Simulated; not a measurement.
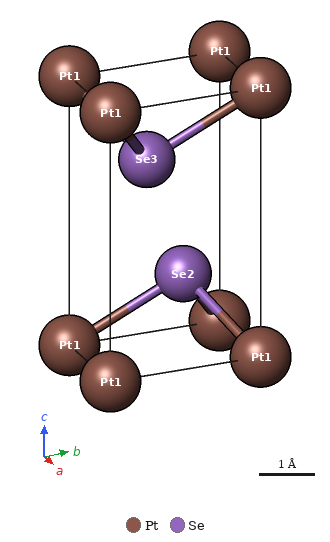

The structure as given in the input (ball-and-stick view of the cell of the calculation, seen slightly off an axis; atoms are numbered from 1 in the order of the input). An atom can appear more than once, as a periodic image. Near neighbours in the periodic cell (some may lie outside the picture): Pt has 6 Se at 2.49 Å; Se has 3 Pt at 2.49 Å.

Single-point calculation of PtSe2

The run: single-point calculation of PtSe2 (P-3m1, 3 atoms in the cell). Method and program: DFT PBEsol+D3(BJ), scalar-relativistic, plane waves, PAW, PAW set soft_1, no spin polarisation.

The structure derives from an entry of the Crystallography Open Database. Figures and captions count atoms from 1; the log counts them from 0 in places.

### Input file
```yaml
crystal:
  lattice:
    - [3.7240006046, 0.0, 0.0]
    - [-1.8620003023, 3.2250791273, 0.0]
    - [0.0, 0.0, 5.062]
  atoms:
    - { symbol: Pt, position: [0.0, 0.0, 0.0] }
    - { symbol: Se, position: [0.3333333333, 0.6666666667, 0.25] }
    - { symbol: Se, position: [0.6666666667, 0.3333333333, 0.75] }
basis:
  ecutwfc: 420
kpoints:
  mp_grid: { grid: [6, 6, 4] }
hamiltonian:
  xc: pbesol
  pseudopotentials: { kind: paw, paw: { folder: soft_1 } }
  dispersion: d3bj
scf:
  occupations: { method: gaussian, width: 0.1 }
output:
  forces: true
  stress: true
  eigenvalues: true
```

Run on 2 threads of Arm Neoverse N1, 98 GiB of memory available, shared host.

Run as:
```bash
dft run input.yaml --threads 2 --pin off --max-ram 4096MiB --backend cpu --events-out ev --progress --plain --runs-dir out
```

### Log
```
Warning: [file] the record states the generating functional pbe (its physics header spells it `PBE`), which answers neither for hamiltonian.xc's functional nor for the pbesol family's — results may be inconsistent (PPs are generated against a specific XC)
Warning: [file] the record states the generating functional pbe (its physics header spells it `PBE`), which answers neither for hamiltonian.xc's functional nor for the pbesol family's — results may be inconsistent (PPs are generated against a specific XC)
Engine: dft, aarch64-unknown-linux-gnu
Pseudopotentials: kind: paw
Pseudopotential: Pt, paw, valence charge 18, recommended cutoff 420 eV (normal), [file]
Pseudopotential: Se, paw, valence charge 16, recommended cutoff 420 eV (normal), [file]
Functional definition: PBEsol
  exchange = pbesol_x
  correlation = pbesol_c
Crystal: 3 atoms, lattice volume = 60.796 Å³
Basis set: ecut = 420 eV, 1205 PW (Γ), exchange–correlation on 50×50×72 points (8 copies of the dense FFT grid, shifted against one another)
Bands: 30, of which v1, the nominal top of the filled ones, is band 25 counted from 1 (24 counted from 0)
Symmetry: 12 space group operations
Space group: P-3m1 (ITA 164), of the structure as read, at distance tolerance 3.9e-5 Å
k-points: 24 of 144
Non-local potential: Pt, projectors of the file, l = 0: 3, l = 1: 2, l = 2: 2, l = 3: 1
Non-local potential: Se, projectors of the file, l = 0: 2, l = 1: 2, l = 2: 3, l = 3: 1
PAW form: soft (Blöchl's): semilocal exchange-correlation on the pseudo side does not see the compensation charge
PAW frozen core: Pt, regenerated for the run's functional, and the local potential with it (the file was generated under x = pbe(κ = 0.804, μ = 0.2195149727645171), c = pbe(β = 0.06672455060314922))
PAW frozen core: Se, regenerated for the run's functional, and the local potential with it (the file was generated under x = pbe(κ = 0.804, μ = 0.2195149727645171), c = pbe(β = 0.06672455060314922))
PAW one-centre angular grid: Pt, 590 points (default); XC on 64 Gauss nodes
PAW one-centre angular grid: Se, 590 points (default); XC on 64 Gauss nodes
Initial density: superposition of atomic densities (chi_scale 0.1, normalization cell, long waves kept (reshape's long-wave potential 0.01 eV rms))
Initial wavefunctions: pseudopotential atomic-orbital guess
Functional: x = pbesol(κ = 0.804, μ = 0.12345679012345678), c = pbesol(β = 0.046)
SCF iter   1: F=—  HF=-23236.547145 eV  |F-HF|=—  |Δ(HF+E_count)|=         —  Δρ=5.19e-2  dr2=8.49e-1  ethr=3.10e-3  ⟨swp⟩=5.5  Hψ=2713  notcnv=0
preconditioner: auto → LDOS  [insulator: Δε(μ)=0.177 eV  Ē_g=10.150 eV  σ=0.100 eV  W_gap=0.78  n_scr=22 (ndim 8)  ℏωp=22.3 eV  f_vac=0.017  D(μ)=0.59/eV (n_scr^D=2)  ε∞_Penn≈5.8  β→1.0]
SCF iter   2: F=—  HF=-23236.431545 eV  |F-HF|=—  |Δ(HF+E_count)|=   1.16e-1  Δρ=2.39e-2  dr2=3.88e-1  ethr=1.70e-3  ⟨swp⟩=2.2  Hψ=1595  notcnv=0  defer=19
SCF iter   3: F=—  HF=-23236.318013 eV  |F-HF|=—  |Δ(HF+E_count)|=   1.14e-1  Δρ=4.53e-3  dr2=1.28e-2  ethr=7.76e-4  ⟨swp⟩=2.0  Hψ=1378  notcnv=0  defer=19
SCF iter   4: F=—  HF=-23236.314135 eV  |F-HF|=—  |Δ(HF+E_count)|=   3.88e-3  Δρ=6.83e-4  dr2=3.71e-4  ethr=2.57e-5  ⟨swp⟩=2.2  Hψ=1187  notcnv=0  defer=19
SCF iter   5: F=—  HF=-23236.314084 eV  |F-HF|=—  |Δ(HF+E_count)|=   5.16e-5  Δρ=1.48e-4  dr2=1.82e-5  ethr=7.43e-7  ⟨swp⟩=2.1  Hψ=1039  notcnv=0  defer=19
SCF iter   6: F=—  HF=-23236.314095 eV  |F-HF|=—  |Δ(HF+E_count)|=   1.18e-5  Δρ=2.80e-5  dr2=4.16e-7  ethr=3.64e-8  ⟨swp⟩=2.0  Hψ=1073  notcnv=0  defer=19
SCF iter   7: F=-23236.314096 eV  HF=-23236.314096 eV  |F-HF|=7.71e-9  |Δ(HF+E_count)|=   2.35e-7  Δρ=4.24e-6  dr2=8.87e-9  ethr=2.00e-10  ⟨swp⟩=8.9  Hψ=3378  notcnv=0
SCF 1 converged in 7 iterations: F = -23236.314096 eV  dr2 = 8.87e-9
  greatest PAW one-centre occupation: 1.000 electrons in one spin orbital (limit 2), on the Pt atom at site 0 (counted from 0), in its partial waves of l = 0
```

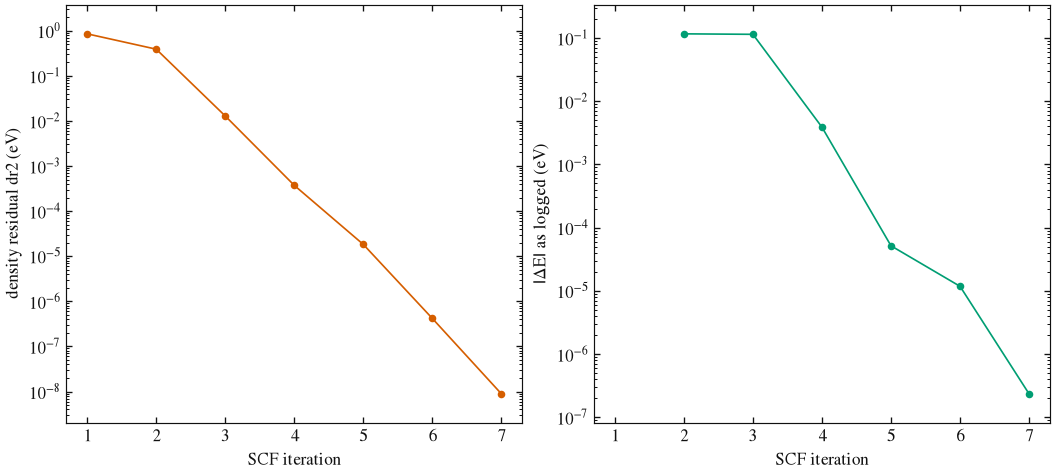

Convergence of the self-consistent field: density residual dr2 and size of the energy change against the SCF iteration. The residual falls at every step.

```
SCF converged after 7 iterations
Free energy (F): -23236.314096 eV
Harris-Foulkes:  -23236.314096 eV  (|F-HF|=7.71e-9)
Internal energy: -23236.308196 eV  (E = F + TS)
E sigma→0 (E₀):  -23236.311146 eV
Entropy (-TS):   -0.005900 eV (-1.967 meV/atom)
Fermi energy:    12.829100 eV
--- Per-component energies (eV) ---
  E_band       = -983.260544
  E_kinetic    = 818.705967
  E_local      = -7209.455457  (includes V_loc(G=0)·N_el)
  E_nonlocal   = -497.439812
  E_hartree    = 3528.800334
  E_xc         = -400.686560
  E_vxc        = -452.320135  (∫ρ·V_xc dr)
  E_paw        = -13519.322983  (= ΣΔE_a)
  E_vpaw       = -700.351889  (= ΣTr[D̂ρ^β])
  E_aug_tail   = 0.000401  (compensation charges beyond the density's cutoff)
  E_ewald      = -5957.934834
  E_disp       = -1.279186  (pairwise vdW)
  E_core_change = 2.303935  (= ΣΔE_core)
  E_smearing   = -0.005900  (= −TS)
  E_closure    = 0.000000  (closes the sum)
  Σ components = -23236.314096   (vs F -23236.314096, Δ=0.00e0)
--- Forces (eV/Å), atoms counted from 1 ---
  atom   1  Pt     0.00000000     0.00000000     0.00000000
  atom   2  Se     0.00000000    -0.00000000     0.33422065
  atom   3  Se    -0.00000000     0.00000000    -0.33422065
  max |Σ_I F_I| component: 2.10e-30 eV/Å
--- Stress (GPa, compression-positive) ---
       -0.834356       0.000000       0.000000
        0.000000      -0.834356       0.000000
        0.000000       0.000000      -2.378387
  P = ⅓ Tr σ = -1.3490 GPa (-13.490 kbar)
--- Band table (eV; the first three rows and the last of 24) ---
  k-point 0: bands = ["-86.8009", "-40.9407", "-40.9407", "-40.8472", "-35.7549", "-35.7549", "-35.7524", "-35.7524", "-35.7408", "-35.7408", "-35.7359", "-35.7359", "-35.7318", "-35.7316", "-2.9049", "-0.0609", "5.6025", "6.3322", "6.3322", "8.8157", "8.8157", "10.2578", "11.7693", "11.7693", "13.2438", "14.2985", "14.2985", "16.3312", "16.9242", "20.0746"]
  k-point 1: bands = ["-86.8009", "-40.9407", "-40.9407", "-40.8472", "-35.7547", "-35.7547", "-35.7525", "-35.7525", "-35.7403", "-35.7403", "-35.7364", "-35.7364", "-35.7319", "-35.7315", "-2.6812", "-0.5726", "6.3583", "6.3583", "6.3791", "8.7992", "8.7992", "10.1846", "11.5351", "11.5351", "12.0484", "14.7179", "14.7179", "16.8115", "18.1132", "19.8654"]
  k-point 2: bands = ["-86.8009", "-40.9407", "-40.9407", "-40.8472", "-35.7546", "-35.7546", "-35.7525", "-35.7525", "-35.7395", "-35.7395", "-35.7372", "-35.7372", "-35.7320", "-35.7314", "-2.3267", "-1.1712", "6.3851", "6.3851", "7.3774", "8.7844", "8.7844", "9.8489", "11.1164", "11.3341", "11.3341", "15.1502", "15.1502", "17.5477", "19.0987", "19.5595"]
  k-point 23: bands = ["-86.8007", "-40.9479", "-40.9479", "-40.8465", "-35.7541", "-35.7538", "-35.7538", "-35.7526", "-35.7394", "-35.7382", "-35.7382", "-35.7380", "-35.7312", "-35.7312", "-0.8467", "-0.8467", "6.3209", "6.3209", "6.4798", "8.3059", "8.3059", "8.6111", "9.1658", "10.3262", "10.3262", "14.8391", "14.8391", "19.3560", "20.0486", "20.0486"]
```

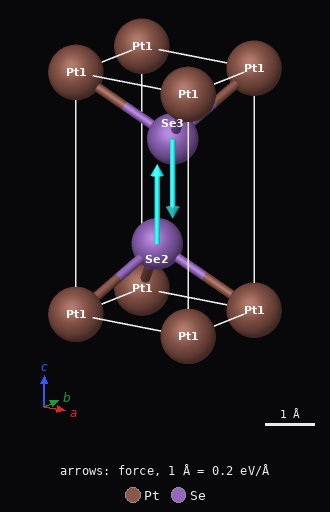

Forces on the atoms as teal arrows (ball-and-stick view of the cell of the calculation, seen slightly off an axis; atoms are numbered from 1 in the order of the input). The largest act on Se2, Se3 (0.33 eV/Å). The geometry is not a stationary point of this energy.

### Summary

```csv
quantity,value
outcome,converged
space group (tolerance 0.01 Å),P-3m1 (164)
electrons treated,50
free energy,−23236.3141 eV
Fermi energy,12.829 eV
gap on the k-point mesh,none (metallic)
pressure,−1.35 GPa
largest force (length of the vector),0.334 eV/Å
wall time,2.7 s (CPU time 4.8 s)
peak memory,0.34 GiB
```

### Notes

Warnings of the run: the PAW datasets were made with another functional. Spin–orbit coupling is left out, which matters for Pt.
